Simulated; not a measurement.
# How the lattice of LuP takes up heat

LuP, cubic, space group Fm3̄m (No. 225); a = 5.391 Å. The phonons behind the curve were computed with LDA from force constants that density-functional perturbation theory gave on 4 × 4 × 4 wavevectors, at the computed lattice constants.

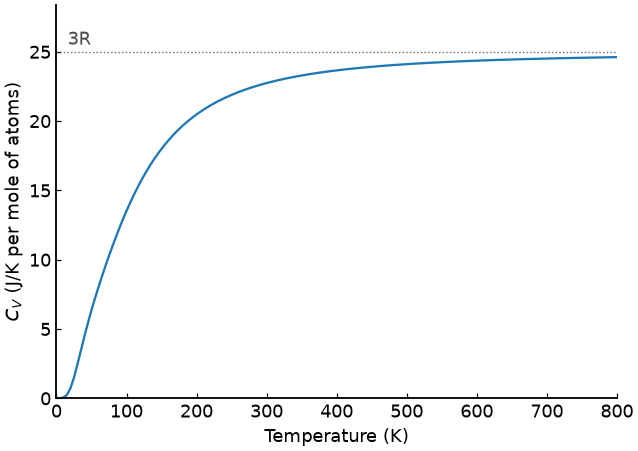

At 300 K the heat capacity is 22.7 J/K per mole of atoms, 91 % of the classical 3R = 24.9. Half of 3R is reached at 91 K and 90 % at 280 K. The highest phonon frequency is 334 cm⁻¹, which corresponds to 480 K: far below that temperature the stiffest modes are hardly excited. All of this is harmonic, at constant volume.

The run says nothing on whether this crystal structure is the stable one.

Cost of the run (DFPT phonons, LDA, LuP, 2 atoms, k-mesh 12×12×12, cutoff 420 eV, q-mesh 4×4×4): 11 min of wall time on 4 threads of Arm Neoverse N1, shared host.
